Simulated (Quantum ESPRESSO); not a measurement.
Projected density-of-states run, with input and output: PtTeSe (part 1 of 3)

- system: PtTeSe (P3m1, 3 atoms in the cell)
- method: Kohn-Sham DFT of a periodic cell, LDA, DFT+U, GBRV 1.5 LDA, spin-polarised (Quantum ESPRESSO 7.5)

The structure derives from a Materials Project entry.

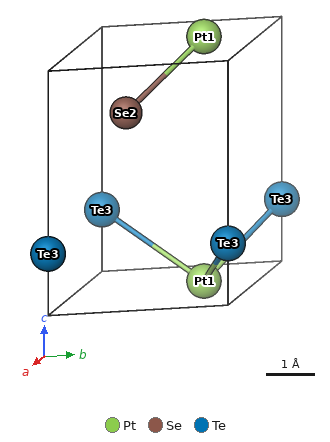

*The input geometry (ball-and-stick view of the cell of the calculation, seen slightly off an axis; atoms are numbered from 1 in the order of the input).*

Near neighbours in the crystal (not all of them lie inside the picture): Pt has 3 Se at 2.59 Å and 3 Te at 2.65 Å; Se has 3 Pt at 2.59 Å; Te has 3 Pt at 2.65 Å.

**Input**
```
&CONTROL
  calculation = 'scf'
  prefix = 'pwscf'
  outdir = './tmp'
  pseudo_dir = './pseudo'
  tprnfor = .true.
  disk_io = 'low'
/
&SYSTEM
  ibrav = 0
  nat = 3
  ntyp = 3
  ecutwfc = 45
  ecutrho = 360
  nbnd = 24
  occupations = 'smearing'
  smearing = 'gaussian'
  degauss = 0.00367493
  nspin = 2
  starting_magnetization(1) = 0.25
  starting_magnetization(2) = 0
  starting_magnetization(3) = 0
  tot_magnetization = 4
  nosym = .true.
/
&ELECTRONS
  conv_thr = 7.5d-07
  electron_maxstep = 100
  mixing_beta = 0.3
  mixing_ndim = 12
  startingpot = 'file'
  mixing_fixed_ns = 8
/
ATOMIC_SPECIES
Pt   195.0840 pt_lda_v1.4.uspp.F.UPF
Se    78.9710 se_lda_v1.uspp.F.UPF
Te   127.6000 te_lda_v1.uspp.F.UPF
CELL_PARAMETERS angstrom
   3.9076679000    0.0000000000    0.0000000000
  -1.9538339500    3.3841396700    0.0000000000
   0.0000000000    0.0000000000    5.3424151500
ATOMIC_POSITIONS crystal
Pt     0.3333333333    0.6666666667    0.9924856600
Se     0.6666666667    0.3333333333    0.7548986700
Te     0.0000000000    0.0000000000    0.2526146700
K_POINTS automatic
3 3 2 0 0 0
HUBBARD {atomic}
U Pt-5d 6.0
```

**File nscf.in**
```
&CONTROL
  calculation = 'nscf'
  prefix = 'pwscf'
  outdir = './tmp'
  pseudo_dir = './pseudo'
  disk_io = 'low'
/
&SYSTEM
  ibrav = 0
  nat = 3
  ntyp = 3
  ecutwfc = 45
  ecutrho = 360
  nbnd = 24
  occupations = 'tetrahedra_opt'
  nspin = 2
  starting_magnetization(1) = 0.25
  starting_magnetization(2) = 0
  starting_magnetization(3) = 0
  nosym = .true.
/
&ELECTRONS
  conv_thr = 1d-08
  electron_maxstep = 100
  mixing_beta = 0.3
  mixing_ndim = 12
  startingpot = 'file'
  mixing_fixed_ns = 8
/
ATOMIC_SPECIES
Pt   195.0840 pt_lda_v1.4.uspp.F.UPF
Se    78.9710 se_lda_v1.uspp.F.UPF
Te   127.6000 te_lda_v1.uspp.F.UPF
CELL_PARAMETERS angstrom
   3.9076679000    0.0000000000    0.0000000000
  -1.9538339500    3.3841396700    0.0000000000
   0.0000000000    0.0000000000    5.3424151500
ATOMIC_POSITIONS crystal
Pt     0.3333333333    0.6666666667    0.9924856600
Se     0.6666666667    0.3333333333    0.7548986700
Te     0.0000000000    0.0000000000    0.2526146700
K_POINTS automatic
5 5 3 0 0 0
HUBBARD {atomic}
U Pt-5d 6.0
```

**File projwfc.in**
```
&PROJWFC
  prefix = 'pwscf'
  outdir = './tmp'
  filpdos = 'p'
  Emin = -15
  Emax = 10
  DeltaE = 0.05
/
```

**File start.in**
```
&CONTROL
  calculation = 'scf'
  prefix = 'pwscf'
  outdir = './tmp'
  pseudo_dir = './pseudo'
  disk_io = 'nowf'
/
&SYSTEM
  ibrav = 0
  nat = 3
  ntyp = 3
  ecutwfc = 45
  ecutrho = 360
  nbnd = 24
  occupations = 'smearing'
  smearing = 'gaussian'
  degauss = 0.00367493
  nspin = 2
  starting_magnetization(1) = 0.25
  starting_magnetization(2) = 0
  starting_magnetization(3) = 0
  tot_magnetization = 4
  nosym = .true.
/
&ELECTRONS
  conv_thr = 7.5d-07
  electron_maxstep = 1
  mixing_beta = 0.3
  mixing_ndim = 12
  scf_must_converge = .false.
/
ATOMIC_SPECIES
Pt   195.0840 pt_lda_v1.4.uspp.F.UPF
Se    78.9710 se_lda_v1.uspp.F.UPF
Te   127.6000 te_lda_v1.uspp.F.UPF
CELL_PARAMETERS angstrom
   3.9076679000    0.0000000000    0.0000000000
  -1.9538339500    3.3841396700    0.0000000000
   0.0000000000    0.0000000000    5.3424151500
ATOMIC_POSITIONS crystal
Pt     0.3333333333    0.6666666667    0.9924856600
Se     0.6666666667    0.3333333333    0.7548986700
Te     0.0000000000    0.0000000000    0.2526146700
K_POINTS automatic
3 3 2 0 0 0
HUBBARD {atomic}
U Pt-5d 6.0
```

Command:
```bash
OMP_NUM_THREADS=1 pw.x -in start.in > start.out
cp occup.txt tmp/pwscf.save/occup.txt
OMP_NUM_THREADS=1 pw.x -in pw.in > pw.out
OMP_NUM_THREADS=1 pw.x -in nscf.in > nscf.out
OMP_NUM_THREADS=1 projwfc.x -in projwfc.in > projwfc.out
```

**Log**
```
This program is part of the open-source Quantum ESPRESSO suite
     for quantum simulation of materials; please cite
         "P. Giannozzi et al., J. Phys.:Condens. Matter 21 395502 (2009);
         "P. Giannozzi et al., J. Phys.:Condens. Matter 29 465901 (2017);
         "P. Giannozzi et al., J. Chem. Phys. 152 154105 (2020);
          URL
     in publications or presentations arising from this work. More details at

     G-vector sticks info
     --------------------
     sticks:   dense  smooth     PW     G-vecs:    dense   smooth      PW
     Sum        1357     673    199                54877    19375    3209

     Using Slab Decomposition

     bravais-lattice index     =            0
     lattice parameter (alat)  =       7.3844  a.u.
     unit-cell volume          =     476.7604 (a.u.)^3
     number of atoms/cell      =            3
     number of atomic types    =            3
     number of electrons       =        28.00 (up:  16.00, down:  12.00)
     number of Kohn-Sham states=           24
     kinetic-energy cutoff     =      45.0000  Ry
     charge density cutoff     =     360.0000  Ry
     scf convergence threshold =      7.5E-07
     mixing beta               =       0.3000
     number of iterations used =           12  plain     mixing
     Exchange-correlation= SLA  PZ   NOGX NOGC
                           (   1   1   0   0   0   0   0)
     Hubbard projectors: atomic
     Hubbard parameters of DFT+U (Dudarev formulation) in eV:
     U(Pt-5d) =  6.0000

     Internal variables: lda_plus_u =T, lda_plus_u_kind = 0

     Internal variables: orbital_resolved =F, hub_pot_fix =F, apply_U = F

     celldm(1)=   7.384422  celldm(2)=   0.000000  celldm(3)=   0.000000
     celldm(4)=   0.000000  celldm(5)=   0.000000  celldm(6)=   0.000000

     crystal axes: (cart. coord. in units of alat)
               a(1) = (   1.000000   0.000000   0.000000 )
               a(2) = (  -0.500000   0.866025   0.000000 )
               a(3) = (   0.000000   0.000000   1.367162 )

     reciprocal axes: (cart. coord. in units 2 pi/alat)
               b(1) = (  1.000000  0.577350 -0.000000 )
               b(2) = (  0.000000  1.154701  0.000000 )
               b(3) = (  0.000000 -0.000000  0.731442 )

     PseudoPot. # 1 for Pt read from file:
     pt_lda_v1.4.uspp.F.UPF
     Pseudo is Ultrasoft + core correction, Zval = 16.0
     Generated by new atomic code, or converted to UPF format
     Using radial grid of  985 points,  6 beta functions with:
                l(1) =   0
                l(2) =   0
                l(3) =   1
                l(4) =   1
                l(5) =   2
                l(6) =   2
     Q(r) pseudized with  8 coefficients,  rinner =    1.300   1.300   1.300
                                                       1.300   1.300

     PseudoPot. # 2 for Se read from file:
     se_lda_v1.uspp.F.UPF
     Pseudo is Ultrasoft + core correction, Zval =  6.0
     Generated by new atomic code, or converted to UPF format
     Using radial grid of  877 points,  6 beta functions with:
                l(1) =   0
                l(2) =   0
                l(3) =   1
                l(4) =   1
                l(5) =   2
                l(6) =   2
     Q(r) pseudized with  8 coefficients,  rinner =    1.300   1.300   1.300
                                                       1.300   1.300

     PseudoPot. # 3 for Te read from file:
     te_lda_v1.uspp.F.UPF
     Pseudo is Ultrasoft + core correction, Zval =  6.0
     Generated by new atomic code, or converted to UPF format
     Using radial grid of  891 points,  5 beta functions with:
                l(1) =   0
                l(2) =   0
                l(3) =   1
                l(4) =   1
                l(5) =   2
     Q(r) pseudized with  6 coefficients,  rinner =    1.800   1.800   1.800
                                                       1.800   1.800

     atomic species   valence    mass     pseudopotential
     Pt               16.00   195.08400     Pt( 1.00)
     Se                6.00    78.97100     Se( 1.00)
     Te                6.00   127.60000     Te( 1.00)

     Starting magnetic structure
     atomic species   magnetization
     Pt              0.250
     Se              0.000
     Te              0.000

     No symmetry found

   Cartesian axes

     site n.     atom                  positions (alat units)
         1        Pt     tau(   1) = (  -0.0000000   0.5773503   1.3568887  )
         2        Se     tau(   2) = (   0.5000000   0.2886751   1.0320688  )
         3        Te     tau(   3) = (   0.0000000   0.0000000   0.3453652  )

     number of k points=    10  Gaussian smearing, width (Ry)=  0.0037
                       cart. coord. in units 2pi/alat
        k(    1) = (   0.0000000   0.0000000   0.0000000), wk =   0.0555556
        k(    2) = (   0.0000000   0.0000000  -0.3657211), wk =   0.0555556
        k(    3) = (   0.0000000   0.3849002   0.0000000), wk =   0.1111111
        k(    4) = (   0.0000000   0.3849002  -0.3657211), wk =   0.1111111
        k(    5) = (   0.3333333   0.1924501   0.0000000), wk =   0.1111111
        k(    6) = (   0.3333333   0.1924501  -0.3657211), wk =   0.1111111
        k(    7) = (   0.3333333   0.5773503   0.0000000), wk =   0.1111111
        k(    8) = (   0.3333333   0.5773503  -0.3657211), wk =   0.1111111
        k(    9) = (   0.3333333  -0.1924501   0.0000000), wk =   0.1111111
        k(   10) = (   0.3333333  -0.1924501  -0.3657211), wk =   0.1111111

     Dense  grid:    54877 G-vectors     FFT dimensions: (  45,  45,  64)

     Smooth grid:    19375 G-vectors     FFT dimensions: (  32,  32,  45)

     Generating pointlists ...
     new r_m :   0.2733 (alat units)  2.0179 (a.u.) for type    1
     new r_m :   0.2733 (alat units)  2.0179 (a.u.) for type    2
     new r_m :   0.2797 (alat units)  2.0655 (a.u.) for type    3

     The initial density is read from file :
     ./tmp/pwscf.save/charge-density

     negative rho (up, down):  8.636E-02 7.261E-02
     Number of Hubbard iterations with fixed ns =  8

     STARTING HUBBARD OCCUPATIONS:

     =================== HUBBARD OCCUPATIONS ===================
     ------------------------ ATOM    1 ------------------------
     Tr[ns(  1)] (up, down, total) =   5.00000  1.00000  6.00000
     Atomic magnetic moment for atom   1 =   4.00000
     SPIN  1
     eigenvalues:
       1.000  1.000  1.000  1.000  1.000
     eigenvectors (columns):
       1.000  0.000  0.000  0.000  0.000
       0.000  1.000  0.000  0.000  0.000
       0.000  0.000  1.000  0.000  0.000
       0.000  0.000  0.000  1.000  0.000
       0.000  0.000  0.000  0.000  1.000
     occupation matrix ns (before diag.):
       1.000  0.000  0.000  0.000  0.000
       0.000  1.000  0.000  0.000  0.000
       0.000  0.000  1.000  0.000  0.000
       0.000  0.000  0.000  1.000  0.000
       0.000  0.000  0.000  0.000  1.000
     SPIN  2
     eigenvalues:
      -0.000 -0.000 -0.000  0.000  1.000
     eigenvectors (columns):
      -0.038  0.717  0.080 -0.676  0.143
      -0.260  0.390 -0.355  0.222 -0.778
      -0.437 -0.498  0.309 -0.551 -0.402
      -0.281  0.292  0.812  0.420 -0.010
      -0.813  0.008 -0.337  0.112  0.461
     occupation matrix ns (before diag.):
       0.021 -0.111 -0.058 -0.001  0.066
      -0.111  0.605  0.313  0.007 -0.359
      -0.058  0.313  0.162  0.004 -0.186
      -0.001  0.007  0.004  0.000 -0.004
       0.066 -0.359 -0.186 -0.004  0.213

     Number of occupied Hubbard levels =    6.0000

     Atomic wfc used for Hubbard projectors are NOT orthogonalized

     Starting wfcs are   20 randomized atomic wfcs +    4 random wfcs

     Self-consistent Calculation

     iteration #  1     ecut=    45.00 Ry     beta= 0.30
     Davidson diagonalization with overlap
     c_bands:  1 eigenvalues not converged
     c_bands:  1 eigenvalues not converged
     c_bands:  2 eigenvalues not converged
     c_bands:  2 eigenvalues not converged
     c_bands:  2 eigenvalues not converged
     c_bands:  1 eigenvalues not converged
     c_bands:  2 eigenvalues not converged
     c_bands:  1 eigenvalues not converged
     c_bands:  1 eigenvalues not converged
     c_bands:  1 eigenvalues not converged
     ethr =  1.00E-05,  avg # of iterations = 18.1

     =================== HUBBARD OCCUPATIONS ===================
     ------------------------ ATOM    1 ------------------------
     Tr[ns(  1)] (up, down, total) =   4.91618  4.87882  9.79500
     Atomic magnetic moment for atom   1 =   0.03736
     SPIN  1
     eigenvalues:
       0.978  0.981  0.981  0.988  0.988
     eigenvectors (columns):
       1.000 -0.000  0.000  0.000  0.000
       0.000  0.176 -0.759  0.534 -0.329
       0.000  0.759  0.176 -0.329 -0.534
       0.000  0.611  0.141  0.408  0.663
       0.000  0.141 -0.611 -0.663  0.408
     occupation matrix ns (before diag.):
       0.978 -0.000 -0.000 -0.000 -0.000
      -0.000  0.984 -0.000 -0.000 -0.004
      -0.000 -0.000  0.984 -0.004 -0.000
      -0.000 -0.000 -0.004  0.985  0.000
      -0.000 -0.004 -0.000  0.000  0.985
     SPIN  2
     eigenvalues:
       0.966  0.969  0.971  0.985  0.988
     eigenvectors (columns):
       0.992 -0.000 -0.114 -0.000  0.055
       0.085 -0.560  0.405 -0.173 -0.697
       0.074  0.531  0.512  0.613 -0.272
       0.049  0.439  0.490 -0.741  0.123
       0.029 -0.460  0.566  0.211  0.650
     occupation matrix ns (before diag.):
       0.966 -0.001 -0.001 -0.000  0.000
      -0.001  0.979  0.002  0.001 -0.009
      -0.001  0.002  0.977 -0.007 -0.001
      -0.000  0.001 -0.007  0.978 -0.000
       0.000 -0.009 -0.001 -0.000  0.979

     Number of occupied Hubbard levels =    9.7950

     RESET ns to initial values (iter <= mixing_fixed_ns)

     negative rho (up, down):  8.907E-02 7.878E-02

     total energy              =    -277.84908198 Ry
     estimated scf accuracy    <       9.34761582 Ry

     total magnetization       =     4.00 Bohr mag/cell
     absolute magnetization    =     4.00 Bohr mag/cell

     iteration #  2     ecut=    45.00 Ry     beta= 0.30
     Davidson diagonalization with overlap
     ethr =  1.00E-02,  avg # of iterations =  2.5

     RESET ns to initial values (iter <= mixing_fixed_ns)

     negative rho (up, down):  8.944E-02 7.776E-02

     total energy              =    -279.40356056 Ry
     estimated scf accuracy    <       0.63990566 Ry

     total magnetization       =     4.00 Bohr mag/cell
     absolute magnetization    =     4.03 Bohr mag/cell

     iteration #  3     ecut=    45.00 Ry     beta= 0.30
     Davidson diagonalization with overlap
     ethr =  2.29E-03,  avg # of iterations =  1.4

     RESET ns to initial values (iter <= mixing_fixed_ns)

     negative rho (up, down):  9.053E-02 7.921E-02

     total energy              =    -279.48485058 Ry
     estimated scf accuracy    <       0.25916946 Ry

     total magnetization       =     4.00 Bohr mag/cell
     absolute magnetization    =     4.02 Bohr mag/cell

     iteration #  4     ecut=    45.00 Ry     beta= 0.30
     Davidson diagonalization with overlap
     ethr =  9.26E-04,  avg # of iterations =  1.2

     RESET ns to initial values (iter <= mixing_fixed_ns)

     negative rho (up, down):  9.082E-02 7.893E-02

     total energy              =    -279.54054508 Ry
     estimated scf accuracy    <       0.12776720 Ry

     total magnetization       =     4.00 Bohr mag/cell
     absolute magnetization    =     4.03 Bohr mag/cell

     iteration #  5     ecut=    45.00 Ry     beta= 0.30
     Davidson diagonalization with overlap
     ethr =  4.56E-04,  avg # of iterations =  1.1

     RESET ns to initial values (iter <= mixing_fixed_ns)

     negative rho (up, down):  9.122E-02 7.895E-02

     total energy              =    -279.55202361 Ry
     estimated scf accuracy    <       0.00265326 Ry

     total magnetization       =     4.00 Bohr mag/cell
     absolute magnetization    =     4.03 Bohr mag/cell

     iteration #  6     ecut=    45.00 Ry     beta= 0.30
     Davidson diagonalization with overlap
     c_bands:  1 eigenvalues not converged
     ethr =  9.48E-06,  avg # of iterations =  6.3

     RESET ns to initial values (iter <= mixing_fixed_ns)

     negative rho (up, down):  9.182E-02 7.907E-02

     total energy              =    -279.55249483 Ry
     estimated scf accuracy    <       0.00027205 Ry
```

The Quantum ESPRESSO run behind this (3 atoms in its input) took 4.1 min (wall time) on one thread of Arm Neoverse V1. The host was shared, so the time is rough.
